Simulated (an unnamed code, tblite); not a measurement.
# C₃₆H₂₆O₁₂S₆: rung by rung, part 2 of 2

Aim: run the singlet of C₃₆H₂₆O₁₂S₆ at one geometry on many levels, and compare frontier levels, spin and run time.

unnamed code, Gaussian basis; as each input shows.

### Step 8. PBE0-D4/def2-SVP

The input, in.yaml:

```yaml
crystal:
  periodic: [false, false, false]
  atoms:
    - {symbol: C, position_ang: [-10.666198, -2.233838, -0.218188]}
    - {symbol: S, position_ang: [-9.108243, -2.992149, -0.350631]}
    - {symbol: C, position_ang: [-8.256118, -1.464758, -0.148345]}
    - {symbol: C, position_ang: [-6.824885, -1.368574, -0.166089]}
    - {symbol: S, position_ang: [-5.977758, 0.165320, 0.023867]}
    - {symbol: C, position_ang: [-4.394427, -0.600682, -0.111047]}
    - {symbol: C, position_ang: [-3.171315, 0.139467, -0.046395]}
    - {symbol: S, position_ang: [-1.592728, -0.621776, -0.209151]}
    - {symbol: C, position_ang: [-0.736100, 0.902501, 0.004628]}
    - {symbol: C, position_ang: [0.698722, 0.937970, -0.020029]}
    - {symbol: S, position_ang: [1.635500, -0.415000, 0.610075]}
    - {symbol: C, position_ang: [3.171192, 0.342211, 0.200548]}
    - {symbol: C, position_ang: [4.431443, -0.300543, 0.417399]}
    - {symbol: S, position_ang: [5.962763, 0.415761, -0.086041]}
    - {symbol: C, position_ang: [6.890837, -0.971235, 0.484408]}
    - {symbol: C, position_ang: [8.319228, -1.039676, 0.371530]}
    - {symbol: S, position_ang: [9.254735, -2.413510, 0.952669]}
    - {symbol: C, position_ang: [10.757830, -1.713862, 0.434418]}
    - {symbol: C, position_ang: [10.561385, -0.478876, -0.154148]}
    - {symbol: C, position_ang: [9.181617, -0.097710, -0.191196]}
    - {symbol: O, position_ang: [8.751263, 1.083402, -0.731444]}
    - {symbol: C, position_ang: [9.745316, 1.684949, -1.563545]}
    - {symbol: C, position_ang: [11.109345, 1.655336, -0.883284]}
    - {symbol: O, position_ang: [11.551590, 0.313785, -0.666474]}
    - {symbol: C, position_ang: [6.031751, -1.923494, 1.035101]}
    - {symbol: C, position_ang: [4.661982, -1.549544, 0.999213]}
    - {symbol: O, position_ang: [3.664668, -2.345796, 1.490268]}
    - {symbol: C, position_ang: [4.100689, -3.693271, 1.686998]}
    - {symbol: C, position_ang: [5.461342, -3.730476, 2.375464]}
    - {symbol: O, position_ang: [6.461530, -3.109731, 1.564061]}
    - {symbol: C, position_ang: [2.933886, 1.598308, -0.363228]}
    - {symbol: C, position_ang: [1.555343, 1.929896, -0.501615]}
    - {symbol: O, position_ang: [1.139768, 3.082584, -1.103250]}
    - {symbol: C, position_ang: [2.181819, 4.054285, -1.176906]}
    - {symbol: C, position_ang: [3.478657, 3.431228, -1.681369]}
    - {symbol: O, position_ang: [3.942028, 2.423675, -0.779908]}
    - {symbol: C, position_ang: [-1.649545, 1.944129, 0.180980]}
    - {symbol: C, position_ang: [-3.007335, 1.514800, 0.139643]}
    - {symbol: O, position_ang: [-4.062393, 2.371415, 0.297725]}
    - {symbol: C, position_ang: [-3.665712, 3.616684, 0.876394]}
    - {symbol: C, position_ang: [-2.392544, 4.137441, 0.219249]}
    - {symbol: O, position_ang: [-1.302157, 3.240903, 0.429042]}
    - {symbol: C, position_ang: [-4.548131, -1.976694, -0.296080]}
    - {symbol: C, position_ang: [-5.902281, -2.404005, -0.325912]}
    - {symbol: O, position_ang: [-6.260709, -3.712290, -0.500088]}
    - {symbol: C, position_ang: [-5.164667, -4.604607, -0.279339]}
    - {symbol: C, position_ang: [-3.903599, -4.101107, -0.973620]}
    - {symbol: O, position_ang: [-3.496540, -2.839460, -0.437822]}
    - {symbol: C, position_ang: [-9.184351, -0.434912, 0.015139]}
    - {symbol: C, position_ang: [-10.547682, -0.870678, -0.022309]}
    - {symbol: O, position_ang: [-11.595970, -0.001679, 0.114277]}
    - {symbol: C, position_ang: [-11.185784, 1.255613, 0.653158]}
    - {symbol: C, position_ang: [-9.921939, 1.763966, -0.031155]}
    - {symbol: O, position_ang: [-8.827690, 0.873033, 0.197149]}
    - {symbol: H, position_ang: [-11.588562, -2.820041, -0.284556]}
    - {symbol: H, position_ang: [11.707946, -2.235853, 0.589938]}
    - {symbol: H, position_ang: [9.798601, 1.148283, -2.539941]}
    - {symbol: H, position_ang: [9.417983, 2.727449, -1.746940]}
    - {symbol: H, position_ang: [11.874031, 2.142984, -1.519649]}
    - {symbol: H, position_ang: [11.053258, 2.201496, 0.088029]}
    - {symbol: H, position_ang: [3.331318, -4.188784, 2.310840]}
    - {symbol: H, position_ang: [4.160873, -4.219354, 0.705483]}
    - {symbol: H, position_ang: [5.398270, -3.213297, 3.361390]}
    - {symbol: H, position_ang: [5.789657, -4.775574, 2.541491]}
    - {symbol: H, position_ang: [2.349038, 4.509802, -0.172891]}
    - {symbol: H, position_ang: [1.832233, 4.843853, -1.871093]}
    - {symbol: H, position_ang: [3.315445, 2.989287, -2.691843]}
    - {symbol: H, position_ang: [4.282280, 4.190506, -1.749835]}
    - {symbol: H, position_ang: [-4.507398, 4.320845, 0.723706]}
    - {symbol: H, position_ang: [-3.498818, 3.489274, 1.971508]}
    - {symbol: H, position_ang: [-2.094819, 5.109142, 0.660499]}
    - {symbol: H, position_ang: [-2.563921, 4.278856, -0.873651]}
    - {symbol: H, position_ang: [-4.975657, -4.709159, 0.815048]}
    - {symbol: H, position_ang: [-5.469187, -5.589824, -0.684310]}
    - {symbol: H, position_ang: [-3.060099, -4.801916, -0.814511]}
    - {symbol: H, position_ang: [-4.089121, -4.005712, -2.069369]}
    - {symbol: H, position_ang: [-12.026647, 1.959784, 0.494523]}
    - {symbol: H, position_ang: [-11.003281, 1.161037, 1.749686]}
    - {symbol: H, position_ang: [-9.620886, 2.748102, 0.378098]}
    - {symbol: H, position_ang: [-10.101995, 1.870075, -1.126467]}
basis:
  gaussian: {orbitals: def2-SVP, fitting: {mean_field: def2-universal-jkfit}, initial_orbitals: start.molden}
hamiltonian: {xc: pbe0, dispersion: d4}
scf: {omitted_lower_state_checks: [starts]}
output: {orbitals: {seedname: orbitals}}
```

Command:

```console
$ dft run in.yaml --threads 11 --pin off --events-out ev --progress --plain --max-ram 174080MiB --backend cuda --devices 0, --max-vram 75GiB
```

Output (excerpt; [...] marks lines left out):

```text
Functional definition: PBE0
  name "PBE0"
  cite "Adamo & Barone, J. Chem. Phys. 110, 6158 (1999) doi:10.1063/1.478522"
  cite "Perdew, Burke & Ernzerhof, Phys. Rev. Lett. 77, 3865 (1996) doi:10.1103/PhysRevLett.77.3865"
  parent pbe
[...]
4860 factors; integrals over basis functions are off by at most 2.3e-1 eV
[...]
mean field -127169.79585119 eV, -4673.4037987475 hartree, gradient 1.1e-5 eV, S^2 0.000000; 0 other end points of the search recorded, 0 dependent functions left out
reference -127169.79595200 eV, -4673.4038024522 hartree; 217, 217 occupied and 693, 693 virtual orbitals, 4860 factors
Total energy: -127173.20422848 eV, -4673.5290543028 hartree
Checks for a lower state left out: starts
```

It took 10 s on 1 × H100 with 11 threads of AMD EPYC 7R13, shared host; peak host memory 1.3 GiB.

Report: HOMO -4.36 eV, LUMO -1.61 eV.

### Step 9. HF/STO-3G

Edit in.yaml of step 8 so:

```diff
@@ -84,4 +84,4 @@
 basis:
-  gaussian: {orbitals: def2-SVP, fitting: {mean_field: def2-universal-jkfit}, initial_orbitals: start.molden}
-hamiltonian: {xc: pbe0, dispersion: d4}
+  gaussian: {orbitals: STO-3G}
+hamiltonian: {xc: hf}
 scf: {omitted_lower_state_checks: [starts]}
```

The command is unchanged.

Output:

```text
Functional definition: HF
  name "HF"
  cite "Fock, Z. Phys. 61, 126 (1930) doi:10.1007/BF01340294"
  parent pbe
  exchange = exact_x
  correlation = 0
these checks for a lower state are left out or cut short: starts
4536 factors; integrals over basis functions are off by at most 5.2e-5 eV
mean field evaluation 1: about -125340.2009 eV, gradient 7.7e1 eV
mean field evaluation 2: about -125343.5267 eV, gradient 7.7e1 eV
mean field evaluation 4: about -125364.1353 eV, gradient 6.3e0 eV
mean field evaluation 8: about -125364.3727 eV, gradient 2.8e-1 eV
mean field -125364.37351716 eV, -4607.0557517313 hartree, gradient 1.8e-5 eV, S^2 0.000000; 0 other end points of the search recorded, 0 dependent functions left out
reference -125364.37351716 eV, -4607.0557517313 hartree; 217, 217 occupied and 103, 103 virtual orbitals, 4536 factors
Total energy: -125364.37351716 eV, -4607.0557517313 hartree
Checks for a lower state left out: starts
```

Run time: 4.9 s. Hardware: 1 × H100 with 11 threads of AMD EPYC 7R13, shared host; peak host memory 1.1 GiB.

Report: HOMO -3.36 eV, LUMO 4.21 eV.

### Step 10. HF/6-31G

Edit in.yaml of step 9 so:

```diff
@@ -84,3 +84,3 @@
 basis:
-  gaussian: {orbitals: STO-3G}
+  gaussian: {orbitals: 6-31G, fitting: {mean_field: def2-universal-jkfit}}
 hamiltonian: {xc: hf}
```

The command is unchanged.

Output:

```text
Functional definition: HF
  name "HF"
  cite "Fock, Z. Phys. 61, 126 (1930) doi:10.1007/BF01340294"
  parent pbe
  exchange = exact_x
  correlation = 0
these checks for a lower state are left out or cut short: starts
4860 factors; integrals over basis functions are off by at most 4.2e-2 eV
mean field evaluation 1: about -126793.1492 eV, gradient 7.8e1 eV
mean field evaluation 2: about -126808.9127 eV, gradient 3.6e1 eV
mean field evaluation 4: about -126811.9769 eV, gradient 1.7e0 eV
mean field evaluation 8: about -126812.0049 eV, gradient 1.8e-4 eV
mean field -126812.00492159 eV, -4660.2552246041 hartree, gradient 2.2e-5 eV, S^2 0.000000; 0 other end points of the search recorded, 0 dependent functions left out
reference -126812.00492159 eV, -4660.2552246041 hartree; 217, 217 occupied and 345, 345 virtual orbitals, 4860 factors
Total energy: -126812.00492159 eV, -4660.2552246041 hartree
Checks for a lower state left out: starts
```

Run time: 5.5 s. Hardware: 1 × H100 with 11 threads of AMD EPYC 7R13, shared host; peak host memory 1.2 GiB.

Report: HOMO -5.89 eV, LUMO 1.08 eV.

### Step 11. B3LYP-D4/6-31G

Edit in.yaml of step 10 so:

```diff
@@ -85,3 +85,3 @@
   gaussian: {orbitals: 6-31G, fitting: {mean_field: def2-universal-jkfit}}
-hamiltonian: {xc: hf}
+hamiltonian: {xc: {name: B3LYP}, dispersion: d4}
 scf: {omitted_lower_state_checks: [starts]}
```

Launched as before.

Output (excerpt; [...] marks lines left out):

```text
Functional definition: B3LYP
  name "B3LYP"
  cite "Stephens, Devlin, Chabalowski & Frisch, J. Phys. Chem. 98, 11623 (1994) doi:10.1021/j100096a001"
  cite "Becke, Phys. Rev. A 38, 3098 (1988) doi:10.1103/PhysRevA.38.3098"
  cite "Lee, Yang & Parr, Phys. Rev. B 37, 785 (1988) doi:10.1103/PhysRevB.37.785"
  cite "Vosko, Wilk & Nusair, Can. J. Phys. 58, 1200 (1980) doi:10.1139/p80-159"
[...]
4860 factors; integrals over basis functions are off by at most 4.2e-2 eV
[...]
mean field -127298.92913667 eV, -4678.1493594594 hartree, gradient 3.6e-5 eV, S^2 0.000000; 0 other end points of the search recorded, 0 dependent functions left out
reference -127298.92992425 eV, -4678.1493884025 hartree; 217, 217 occupied and 345, 345 virtual orbitals, 4860 factors
Total energy: -127305.08375410 eV, -4678.3755374783 hartree
Checks for a lower state left out: starts
```

Run time: 5.5 s. Hardware: 1 × H100 with 11 threads of AMD EPYC 7R13, shared host; peak host memory 1.2 GiB.

HOMO -4.08 eV, LUMO -1.60 eV.

### Step 12. MP2/def2-SVP

Edit in.yaml of step 11 so:

```diff
@@ -84,4 +84,4 @@
 basis:
-  gaussian: {orbitals: 6-31G, fitting: {mean_field: def2-universal-jkfit}}
-hamiltonian: {xc: {name: B3LYP}, dispersion: d4}
+  gaussian: {orbitals: def2-SVP, initial_orbitals: start.molden}
+correlation: {method: mp2}
 scf: {omitted_lower_state_checks: [starts]}
```

Launched as before.

Output (excerpt; [...] marks lines left out):

```text
Functional definition: HF
  name "HF"
  cite "Fock, Z. Phys. 61, 126 (1930) doi:10.1007/BF01340294"
  parent pbe
[...]
9161 factors; integrals over basis functions are off by at most 1.5e-3 eV
[...]
mean field -126781.92440408 eV, -4659.1497859751 hartree, gradient 2.2e-6 eV, S^2 0.000000; 0 other end points of the search recorded, 0 dependent functions left out; unrestricted orbitals would lower it
[...]
unrestricted determinant -126783.50459683 eV, -4659.2078569876 hartree, S^2 3.2047
78 core orbitals not correlated: weight in the atoms' cores, before any rotation towards them, 1.000 or more for the frozen orbitals, at most 0.000 for the correlated occupied ones
reference -126781.92440408 eV, -4659.1497859751 hartree; 139, 139 occupied and 693, 693 virtual orbitals, 9161 factors
second order -209.61643331 eV of doubles, -0.00000000 eV of singles
Total energy: -126991.54083739 eV, -4666.8530478160 hartree
Checks for a lower state left out: starts
```

Wall time 29 s (1 × H100 with 11 threads of AMD EPYC 7R13, shared host); peak host memory 2.2 GiB.

Report: Hartree-Fock HOMO -5.85 eV, LUMO 1.15 eV. Doubts: restricted state is unstable towards broken spin symmetry.

### Step 13. Comparison

```csv
level,functions,HOMO (eV),LUMO (eV),gap (eV),time
HF/STO-3G,320,-3.36,4.21,7.58,4.9 s
HF/6-31G,562,-5.89,1.08,6.97,5.5 s
PBE-D4/def2-SVP,910,-3.53,-2.02,1.51,9 s
PBE-D4/def2-TZVP,1866,-3.61,-2.11,1.50,15 s
r2SCAN-D4/def2-TZVP,1866,-3.71,-2.10,1.61,14 s
r2SCANh-D4/def2-TZVP,1866,-3.99,-1.92,2.07,18 s
B3LYP-D4/6-31G,562,-4.08,-1.60,2.48,5.5 s
PBE0-D4/def2-SVP,910,-4.36,-1.61,2.75,10 s
PBE0-D4/def2-TZVP,1866,-4.35,-1.64,2.72,20 s
```

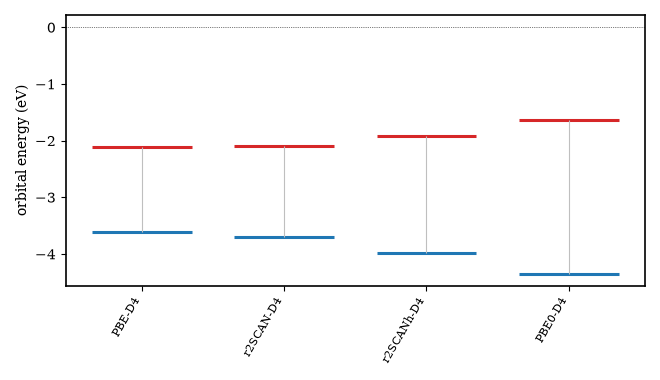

Highest filled (blue) and lowest empty (red) level in def2-TZVP.

The pieces so far (eV):

```csv
basis,HF,MP2 correlation,total
def2-SVP,-126781.9244,-209.6164,-126991.5408 (MP2)
```

### Step 14. Binding energy

Free atoms were run apart at each level; binding is atoms less cluster, divided by the number of atoms, without zero-point or spin-orbit terms.

```csv
level,binding an atom (eV)
HF/STO-3G,3.861
HF/6-31G,2.962
HF/def2-SVP,3.436
PBE-D4/def2-SVP,5.274
PBE-D4/def2-TZVP,5.184
r2SCAN-D4/def2-TZVP,4.981
r2SCANh-D4/def2-TZVP,4.930
B3LYP-D4/6-31G,4.657
PBE0-D4/def2-SVP,5.106
PBE0-D4/def2-TZVP,5.025
MP2/def2-SVP,4.862
```

### Step 15. Results

This closing draws on all 2 parts.

| quantity | value |
| --- | --- |
| gap in def2-TZVP, named functionals, smallest and largest | 1.50 eV (PBE-D4), 2.72 eV (PBE0-D4) |
| correlation energy, MP2/def2-SVP | -209.62 eV |
| binding an atom, functionals in def2-TZVP | 4.93 (r2SCANh-D4) to 5.18 eV (PBE-D4) |
| PBE0 total energy, smallest basis above largest | 90.58 eV (def2-SVP, def2-TZVP) |

In words: Over the named functionals in def2-TZVP the gap runs from 1.50 eV (PBE-D4) to 2.72 eV (PBE0-D4); exact exchange widens it.

The slowest run with a step of its own, MP2/def2-SVP, took 29 s; the quickest functional in def2-TZVP took 14 s (shared host).
